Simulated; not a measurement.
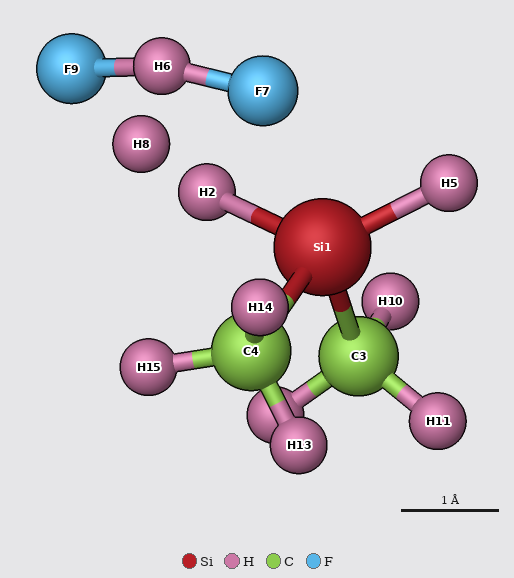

**Figure 1.** The starting structure (ball-and-stick view, seen at a tilt; atoms are numbered from 1 in the order of the input). Bond lengths as drawn: C–H 1.09 to 1.10 Å, C–Si 1.86 to 1.89 Å, F–H 1.13 to 1.14 Å and H–Si 1.48 to 1.70 Å.

**Molecular dynamics of C₂H₁₀F₂Si (part 1 of 2)**

System: C₂H₁₀F₂Si.
Method: RKS PBE0-D4/def2-SVP.

Figures and captions count atoms from 1; the log counts them from 0 in places.

Input file:
```yaml
crystal:
  periodic: [false, false, false]
  atoms:
    - {symbol: Si, position_ang: [-0.349229, 0.311778, -0.343599]}
    - {symbol: H, position_ang: [-0.127973, 0.457637, 1.334131]}
    - {symbol: C, position_ang: [-1.761405, -0.807073, 0.220065]}
    - {symbol: C, position_ang: [0.941411, -0.795791, -1.095054]}
    - {symbol: H, position_ang: [-1.060929, 1.305309, -1.182148]}
    - {symbol: H, position_ang: [1.523616, 1.740302, 0.712012]}
    - {symbol: F, position_ang: [0.969625, 1.794333, -0.274136]}
    - {symbol: H, position_ang: [0.680289, 0.794547, 1.617182]}
    - {symbol: F, position_ang: [1.755159, 1.416968, 1.778507]}
    - {symbol: H, position_ang: [-2.516885, -0.253221, 0.783501]}
    - {symbol: H, position_ang: [-2.251276, -1.217272, -0.670432]}
    - {symbol: H, position_ang: [-1.416000, -1.640048, 0.837862]}
    - {symbol: H, position_ang: [0.456667, -1.608464, -1.641936]}
    - {symbol: H, position_ang: [1.604274, -0.251109, -1.766696]}
    - {symbol: H, position_ang: [1.552855, -1.247797, -0.309258]}
basis:
  gaussian: {orbitals: def2-SVP}
hamiltonian: {xc: pbe0, dispersion: d4}
md: {n_steps: 80, timestep: 0.5, temperature: 700, ensemble: nvt_langevin, seed: 22, friction: 0.05, initial_velocities: maxwell_boltzmann}
```

Run as:
```bash
dft run in.yaml --threads 8 --pin off --events-out ev --progress --plain --max-ram 19148MiB
```

What the program printed:
```
Functional definition: PBE0
  name "PBE0"
  cite "Adamo & Barone, J. Chem. Phys. 110, 6158 (1999) doi:10.1063/1.478522"
  cite "Perdew, Burke & Ernzerhof, Phys. Rev. Lett. 77, 3865 (1996) doi:10.1103/PhysRevLett.77.3865"
  parent pbe
  parameter a = 0.25
  parameter kappa = 0.804
  parameter beta = 0.06672455060314922
  exchange = (1 - a)*pbe_x(kappa = kappa, mu = beta*pi^2/3) + a*exact_x
  correlation = pbe_c(beta = beta)
1331 factors; integrals over basis functions are off by at most 3.4e-4 eV
mean field evaluation 1: about -15519.8600 eV, gradient 6.3e1 eV
mean field evaluation 2: about -15517.3140 eV, gradient 6.9e1 eV
mean field evaluation 4: about -15528.2833 eV, gradient 2.0e0 eV
mean field evaluation 8: about -15528.2961 eV, gradient 6.9e-2 eV
mean field evaluation 16: about -15528.2961 eV, gradient 2.4e-5 eV
mean field -15528.29606175 eV, -570.6543548124 hartree, gradient 2.4e-5 eV, S^2 0.000000; 0 other end points of the search recorded, 0 dependent functions left out
the calculation of the forces begins
reference -15528.29608923 eV, -570.6543558220 hartree; 27, 27 occupied and 97, 97 virtual orbitals, 1331 factors
md step     0: t =     0.00 fs  T =   653.3 K  F+E_penalty+E_count = -15528.52059213 eV  E_kin = 1.266748 eV  (26 SCF iters)
these checks for a lower state are left out or cut short: starts, cluster_reference, orbital_swaps, neighbouring_geometries, increment
1331 factors; integrals over basis functions are off by at most 3.5e-4 eV
mean field -15528.26205822 eV, -570.6531052055 hartree, gradient 8.5e-5 eV, S^2 0.000000; 0 other end points of the search recorded, 0 dependent functions left out
the calculation of the forces begins
reference -15528.26208564 eV, -570.6531062131 hartree; 27, 27 occupied and 97, 97 virtual orbitals, 1331 factors
md step     1: t =     0.50 fs  T =   592.5 K  F+E_penalty+E_count = -15528.48757081 eV  E_kin = 1.148856 eV  (24 SCF iters, 3 dispersion substeps)
[... from here on the SCF iterations and repeated set-up lines of each step are left out, up to the last step ...]
md step     2: t =     1.00 fs  T =   499.5 K  F+E_penalty+E_count = -15528.40150984 eV  E_kin = 0.968415 eV  (25 SCF iters, 3 dispersion substeps)
md step     3: t =     1.50 fs  T =   469.7 K  F+E_penalty+E_count = -15528.29338631 eV  E_kin = 0.910764 eV  (25 SCF iters, 3 dispersion substeps)
md step     4: t =     2.00 fs  T =   450.4 K  F+E_penalty+E_count = -15528.19123229 eV  E_kin = 0.873274 eV  (28 SCF iters, 3 dispersion substeps)
md step     5: t =     2.50 fs  T =   386.1 K  F+E_penalty+E_count = -15528.11188905 eV  E_kin = 0.748693 eV  (27 SCF iters, 3 dispersion substeps)
md step     6: t =     3.00 fs  T =   386.5 K  F+E_penalty+E_count = -15528.06522891 eV  E_kin = 0.749359 eV  (28 SCF iters, 3 dispersion substeps)
md step     7: t =     3.50 fs  T =   371.8 K  F+E_penalty+E_count = -15528.05713765 eV  E_kin = 0.720868 eV  (28 SCF iters, 3 dispersion substeps)
md step     8: t =     4.00 fs  T =   329.5 K  F+E_penalty+E_count = -15528.06964987 eV  E_kin = 0.638922 eV  (28 SCF iters, 3 dispersion substeps)
md step     9: t =     4.50 fs  T =   410.1 K  F+E_penalty+E_count = -15528.09012600 eV  E_kin = 0.795076 eV  (27 SCF iters, 3 dispersion substeps)
md step    10: t =     5.00 fs  T =   405.3 K  F+E_penalty+E_count = -15528.10101555 eV  E_kin = 0.785863 eV  (29 SCF iters, 3 dispersion substeps)
md step    11: t =     5.50 fs  T =   395.3 K  F+E_penalty+E_count = -15528.10124954 eV  E_kin = 0.766486 eV  (29 SCF iters, 3 dispersion substeps)
md step    12: t =     6.00 fs  T =   455.0 K  F+E_penalty+E_count = -15528.08243058 eV  E_kin = 0.882158 eV  (29 SCF iters, 3 dispersion substeps)
md step    13: t =     6.50 fs  T =   436.9 K  F+E_penalty+E_count = -15528.04615861 eV  E_kin = 0.847157 eV  (29 SCF iters, 3 dispersion substeps)
md step    14: t =     7.00 fs  T =   461.5 K  F+E_penalty+E_count = -15528.00742331 eV  E_kin = 0.894879 eV  (29 SCF iters, 3 dispersion substeps)
md step    15: t =     7.50 fs  T =   458.3 K  F+E_penalty+E_count = -15527.95047138 eV  E_kin = 0.888642 eV  (29 SCF iters, 3 dispersion substeps)
md step    16: t =     8.00 fs  T =   442.7 K  F+E_penalty+E_count = -15527.88039736 eV  E_kin = 0.858271 eV  (29 SCF iters, 3 dispersion substeps)
md step    17: t =     8.50 fs  T =   478.8 K  F+E_penalty+E_count = -15527.83198778 eV  E_kin = 0.928440 eV  (29 SCF iters, 3 dispersion substeps)
md step    18: t =     9.00 fs  T =   510.1 K  F+E_penalty+E_count = -15527.83505292 eV  E_kin = 0.989074 eV  (27 SCF iters, 3 dispersion substeps)
md step    19: t =     9.50 fs  T =   518.9 K  F+E_penalty+E_count = -15527.90436538 eV  E_kin = 1.006003 eV  (28 SCF iters, 3 dispersion substeps)
md step    20: t =    10.00 fs  T =   555.6 K  F+E_penalty+E_count = -15528.00653374 eV  E_kin = 1.077338 eV  (28 SCF iters, 3 dispersion substeps)
md step    21: t =    10.50 fs  T =   616.4 K  F+E_penalty+E_count = -15528.10622371 eV  E_kin = 1.195131 eV  (28 SCF iters, 3 dispersion substeps)
md step    22: t =    11.00 fs  T =   595.5 K  F+E_penalty+E_count = -15528.17329590 eV  E_kin = 1.154574 eV  (28 SCF iters, 3 dispersion substeps)
md step    23: t =    11.50 fs  T =   630.8 K  F+E_penalty+E_count = -15528.19444167 eV  E_kin = 1.222988 eV  (27 SCF iters, 3 dispersion substeps)
md step    24: t =    12.00 fs  T =   631.9 K  F+E_penalty+E_count = -15528.17241031 eV  E_kin = 1.225164 eV  (28 SCF iters, 3 dispersion substeps)
md step    25: t =    12.50 fs  T =   571.6 K  F+E_penalty+E_count = -15528.12290792 eV  E_kin = 1.108247 eV  (28 SCF iters, 3 dispersion substeps)
md step    26: t =    13.00 fs  T =   539.1 K  F+E_penalty+E_count = -15528.07101459 eV  E_kin = 1.045288 eV  (27 SCF iters, 3 dispersion substeps)
md step    27: t =    13.50 fs  T =   481.1 K  F+E_penalty+E_count = -15528.03295789 eV  E_kin = 0.932722 eV  (28 SCF iters, 3 dispersion substeps)
md step    28: t =    14.00 fs  T =   474.9 K  F+E_penalty+E_count = -15528.03060613 eV  E_kin = 0.920822 eV  (27 SCF iters, 3 dispersion substeps)
md step    29: t =    14.50 fs  T =   507.6 K  F+E_penalty+E_count = -15528.06416545 eV  E_kin = 0.984204 eV  (28 SCF iters, 3 dispersion substeps)
md step    30: t =    15.00 fs  T =   525.2 K  F+E_penalty+E_count = -15528.13073055 eV  E_kin = 1.018307 eV  (27 SCF iters, 3 dispersion substeps)
md step    31: t =    15.50 fs  T =   588.7 K  F+E_penalty+E_count = -15528.22084426 eV  E_kin = 1.141412 eV  (29 SCF iters, 3 dispersion substeps)
md step    32: t =    16.00 fs  T =   587.8 K  F+E_penalty+E_count = -15528.30291013 eV  E_kin = 1.139777 eV  (28 SCF iters, 3 dispersion substeps)
md step    33: t =    16.50 fs  T =   600.8 K  F+E_penalty+E_count = -15528.33554242 eV  E_kin = 1.164803 eV  (27 SCF iters, 3 dispersion substeps)
md step    34: t =    17.00 fs  T =   575.9 K  F+E_penalty+E_count = -15528.29300002 eV  E_kin = 1.116708 eV  (27 SCF iters, 3 dispersion substeps)
md step    35: t =    17.50 fs  T =   484.9 K  F+E_penalty+E_count = -15528.21098399 eV  E_kin = 0.940143 eV  (28 SCF iters, 3 dispersion substeps)
md step    36: t =    18.00 fs  T =   407.6 K  F+E_penalty+E_count = -15528.16718567 eV  E_kin = 0.790287 eV  (28 SCF iters, 3 dispersion substeps)
md step    37: t =    18.50 fs  T =   398.4 K  F+E_penalty+E_count = -15528.20789397 eV  E_kin = 0.772372 eV  (28 SCF iters, 3 dispersion substeps)
md step    38: t =    19.00 fs  T =   434.7 K  F+E_penalty+E_count = -15528.28971806 eV  E_kin = 0.842907 eV  (27 SCF iters, 3 dispersion substeps)
md step    39: t =    19.50 fs  T =   413.9 K  F+E_penalty+E_count = -15528.35300705 eV  E_kin = 0.802558 eV  (28 SCF iters, 3 dispersion substeps)
md step    40: t =    20.00 fs  T =   385.1 K  F+E_penalty+E_count = -15528.37602991 eV  E_kin = 0.746596 eV  (28 SCF iters, 3 dispersion substeps)
md step    41: t =    20.50 fs  T =   425.4 K  F+E_penalty+E_count = -15528.37459293 eV  E_kin = 0.824791 eV  (28 SCF iters, 3 dispersion substeps)
md step    42: t =    21.00 fs  T =   428.3 K  F+E_penalty+E_count = -15528.39153200 eV  E_kin = 0.830338 eV  (28 SCF iters, 3 dispersion substeps)
md step    43: t =    21.50 fs  T =   510.0 K  F+E_penalty+E_count = -15528.42754830 eV  E_kin = 0.988762 eV  (28 SCF iters, 3 dispersion substeps)
md step    44: t =    22.00 fs  T =   556.3 K  F+E_penalty+E_count = -15528.46246696 eV  E_kin = 1.078576 eV  (28 SCF iters, 3 dispersion substeps)
md step    45: t =    22.50 fs  T =   650.6 K  F+E_penalty+E_count = -15528.49302009 eV  E_kin = 1.261409 eV  (27 SCF iters, 3 dispersion substeps)
md step    46: t =    23.00 fs  T =   694.6 K  F+E_penalty+E_count = -15528.53547182 eV  E_kin = 1.346764 eV  (28 SCF iters, 3 dispersion substeps)
md step    47: t =    23.50 fs  T =   731.3 K  F+E_penalty+E_count = -15528.59863788 eV  E_kin = 1.417914 eV  (28 SCF iters, 3 dispersion substeps)
md step    48: t =    24.00 fs  T =   838.0 K  F+E_penalty+E_count = -15528.66707887 eV  E_kin = 1.624805 eV  (28 SCF iters, 3 dispersion substeps)
md step    49: t =    24.50 fs  T =   875.3 K  F+E_penalty+E_count = -15528.71767766 eV  E_kin = 1.697209 eV  (28 SCF iters, 3 dispersion substeps)
md step    50: t =    25.00 fs  T =   886.3 K  F+E_penalty+E_count = -15528.74565887 eV  E_kin = 1.718426 eV  (28 SCF iters, 3 dispersion substeps)
md step    51: t =    25.50 fs  T =   899.5 K  F+E_penalty+E_count = -15528.76050223 eV  E_kin = 1.743961 eV  (28 SCF iters, 3 dispersion substeps)
md step    52: t =    26.00 fs  T =   935.9 K  F+E_penalty+E_count = -15528.76555965 eV  E_kin = 1.814692 eV  (28 SCF iters, 3 dispersion substeps)
md step    53: t =    26.50 fs  T =   868.9 K  F+E_penalty+E_count = -15528.76808758 eV  E_kin = 1.684675 eV  (28 SCF iters, 3 dispersion substeps)
md step    54: t =    27.00 fs  T =   797.7 K  F+E_penalty+E_count = -15528.78115682 eV  E_kin = 1.546624 eV  (28 SCF iters, 3 dispersion substeps)
md step    55: t =    27.50 fs  T =   894.4 K  F+E_penalty+E_count = -15528.79878637 eV  E_kin = 1.734064 eV  (28 SCF iters, 3 dispersion substeps)
md step    56: t =    28.00 fs  T =   887.8 K  F+E_penalty+E_count = -15528.79802258 eV  E_kin = 1.721392 eV  (28 SCF iters, 3 dispersion substeps)
md step    57: t =    28.50 fs  T =   845.6 K  F+E_penalty+E_count = -15528.76428020 eV  E_kin = 1.639509 eV  (29 SCF iters, 3 dispersion substeps)
md step    58: t =    29.00 fs  T =   795.5 K  F+E_penalty+E_count = -15528.72227625 eV  E_kin = 1.542423 eV  (28 SCF iters, 3 dispersion substeps)
md step    59: t =    29.50 fs  T =   718.9 K  F+E_penalty+E_count = -15528.71511554 eV  E_kin = 1.393801 eV  (28 SCF iters, 3 dispersion substeps)
md step    60: t =    30.00 fs  T =   664.7 K  F+E_penalty+E_count = -15528.74223826 eV  E_kin = 1.288714 eV  (28 SCF iters, 3 dispersion substeps)
md step    61: t =    30.50 fs  T =   716.7 K  F+E_penalty+E_count = -15528.78182607 eV  E_kin = 1.389661 eV  (28 SCF iters, 3 dispersion substeps)
md step    62: t =    31.00 fs  T =   716.0 K  F+E_penalty+E_count = -15528.82534566 eV  E_kin = 1.388308 eV  (28 SCF iters, 3 dispersion substeps)
md step    63: t =    31.50 fs  T =   703.4 K  F+E_penalty+E_count = -15528.86842963 eV  E_kin = 1.363733 eV  (28 SCF iters, 3 dispersion substeps)
md step    64: t =    32.00 fs  T =   681.9 K  F+E_penalty+E_count = -15528.90075500 eV  E_kin = 1.322129 eV  (28 SCF iters, 3 dispersion substeps)
md step    65: t =    32.50 fs  T =   733.6 K  F+E_penalty+E_count = -15528.92445872 eV  E_kin = 1.422411 eV  (28 SCF iters, 3 dispersion substeps)
md step    66: t =    33.00 fs  T =   728.0 K  F+E_penalty+E_count = -15528.93315485 eV  E_kin = 1.411481 eV  (28 SCF iters, 3 dispersion substeps)
md step    67: t =    33.50 fs  T =   666.1 K  F+E_penalty+E_count = -15528.92123024 eV  E_kin = 1.291421 eV  (28 SCF iters, 3 dispersion substeps)
md step    68: t =    34.00 fs  T =   671.8 K  F+E_penalty+E_count = -15528.91211210 eV  E_kin = 1.302581 eV  (28 SCF iters, 3 dispersion substeps)
md step    69: t =    34.50 fs  T =   631.2 K  F+E_penalty+E_count = -15528.93000811 eV  E_kin = 1.223910 eV  (28 SCF iters, 3 dispersion substeps)
md step    70: t =    35.00 fs  T =   695.8 K  F+E_penalty+E_count = -15528.97597143 eV  E_kin = 1.349128 eV  (28 SCF iters, 3 dispersion substeps)
md step    71: t =    35.50 fs  T =   746.9 K  F+E_penalty+E_count = -15529.03335951 eV  E_kin = 1.448089 eV  (28 SCF iters, 3 dispersion substeps)
md step    72: t =    36.00 fs  T =   740.4 K  F+E_penalty+E_count = -15529.07410101 eV  E_kin = 1.435658 eV  (28 SCF iters, 3 dispersion substeps)
md step    73: t =    36.50 fs  T =   754.9 K  F+E_penalty+E_count = -15529.08875528 eV  E_kin = 1.463702 eV  (28 SCF iters, 3 dispersion substeps)
md step    74: t =    37.00 fs  T =   770.5 K  F+E_penalty+E_count = -15529.07974129 eV  E_kin = 1.493927 eV  (28 SCF iters, 3 dispersion substeps)
md step    75: t =    37.50 fs  T =   768.9 K  F+E_penalty+E_count = -15529.03996801 eV  E_kin = 1.490824 eV  (28 SCF iters, 3 dispersion substeps)
md step    76: t =    38.00 fs  T =   765.4 K  F+E_penalty+E_count = -15529.00090996 eV  E_kin = 1.484069 eV  (28 SCF iters, 3 dispersion substeps)
md step    77: t =    38.50 fs  T =   770.3 K  F+E_penalty+E_count = -15528.99533400 eV  E_kin = 1.493529 eV  (28 SCF iters, 3 dispersion substeps)
md step    78: t =    39.00 fs  T =   793.1 K  F+E_penalty+E_count = -15529.02532816 eV  E_kin = 1.537760 eV  (27 SCF iters, 3 dispersion substeps)
md step    79: t =    39.50 fs  T =   733.7 K  F+E_penalty+E_count = -15529.07502800 eV  E_kin = 1.422667 eV  (27 SCF iters, 3 dispersion substeps)
these checks for a lower state are left out or cut short: starts, cluster_reference, orbital_swaps, neighbouring_geometries, increment
1331 factors; integrals over basis functions are off by at most 4.7e-4 eV
mean field -15528.91469815 eV, -570.6770892804 hartree, gradient 9.8e-6 eV, S^2 0.000000; 0 other end points of the search recorded, 0 dependent functions left out
the calculation of the forces begins
reference -15528.91472840 eV, -570.6770903922 hartree; 27, 27 occupied and 97, 97 virtual orbitals, 1331 factors
1331 factors; integrals over basis functions are off by at most 4.7e-4 eV
mean field evaluation 640: about -15528.9046 eV, gradient 9.3e-2 eV
mean field -15528.91469815 eV, -570.6770892804 hartree, gradient 9.8e-6 eV, S^2 0.000000; 1 other end points of the search recorded, 0 dependent functions left out
the calculation of the forces begins
reference -15528.91472840 eV, -570.6770903922 hartree; 27, 27 occupied and 97, 97 virtual orbitals, 1331 factors
md step    80: t =    40.00 fs  T =   752.9 K  F+E_penalty+E_count = -15529.12467027 eV  E_kin = 1.459740 eV  (26 SCF iters, 3 dispersion substeps)
```

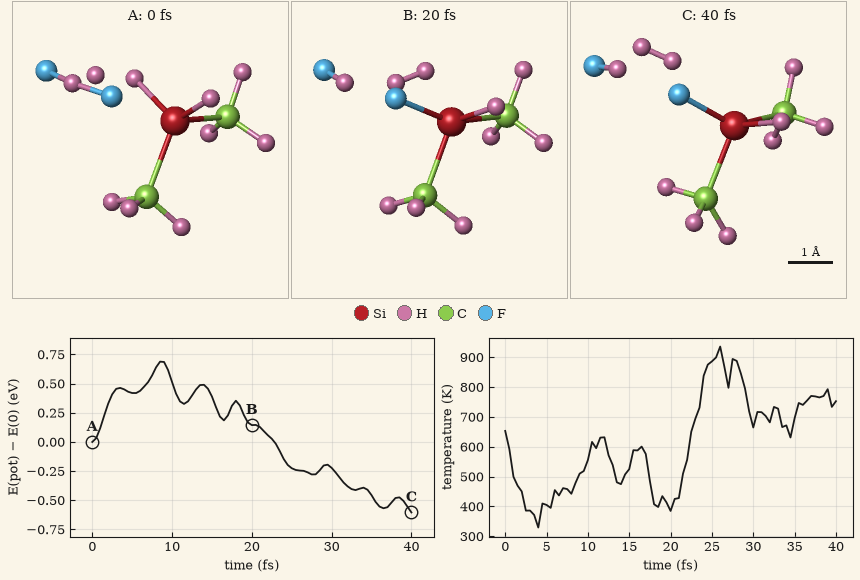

**Figure 2.** Frames of the molecular dynamics (ball-and-stick, seen at a tilt) above the curves, on which the letters mark them. The trajectory kept here has 81 frames over 40 fs. The temperature starts at 653 K, ranges from 330 to 936 K and averages 728 K over the second half. The potential energy ends 0.604 eV below its first value. After an unweighted best fit of the last frame on the first, the root-mean-square displacement is 0.58 Å, and H8 has moved furthest (1.25 Å).

```
Total energy: -15529.12470052 eV, -570.6848067255 hartree
Atom 0 at    -0.219886     0.403596    -0.512831 Å, force    -1.632161     1.225722    -2.461063 eV/Å
Atom 1 at    -0.104673     0.005800     2.608659 Å, force     0.089234     0.051484     0.453790 eV/Å
Atom 2 at    -1.685128    -0.675398     0.204285 Å, force     0.056680     0.862411     2.409463 eV/Å
Atom 3 at     1.048150    -0.721326    -1.128968 Å, force     1.514634    -0.840121    -2.737354 eV/Å
Atom 4 at    -0.971761     1.066937    -1.699313 Å, force     0.319578    -0.135506     0.827004 eV/Å
Atom 5 at     1.658766     1.945058     1.241124 Å, force    -0.112376    -0.169633    -0.067488 eV/Å
Atom 6 at     0.793993     1.742342    -0.152839 Å, force    -1.201485    -0.968481     0.575296 eV/Å
Atom 7 at     0.391112     0.375052     3.073308 Å, force    -0.313577    -0.219340    -0.409873 eV/Å
Atom 8 at     1.933754     1.550059     2.038250 Å, force     0.383364     0.134040     0.187924 eV/Å
Atom 9 at    -2.415884    -0.290481     1.024003 Å, force     1.258515    -0.207150    -1.299688 eV/Å
Atom 10 at    -2.256349    -0.688579    -0.729541 Å, force    -0.111607    -0.408045    -0.190412 eV/Å
Atom 11 at    -1.379517    -1.694038     0.574345 Å, force    -0.048795     0.716002    -0.590657 eV/Å
Atom 12 at     0.858403    -1.749893    -1.507179 Å, force    -0.558469     0.246139     0.828664 eV/Å
Atom 13 at     1.728630    -0.375659    -2.004879 Å, force    -1.015035     0.300581     1.594946 eV/Å
Atom 14 at     1.627473    -0.740748    -0.230759 Å, force     1.371499    -0.588103     0.879448 eV/Å
Dipole moment:    -0.366046    -0.378191    -0.273961 e Å
```

A run of the calculation behind this (15 atoms in its input) took 2.6 min (wall time) on 8 threads of Arm Neoverse N1. The host was shared, so the time is rough. The program was a development build.
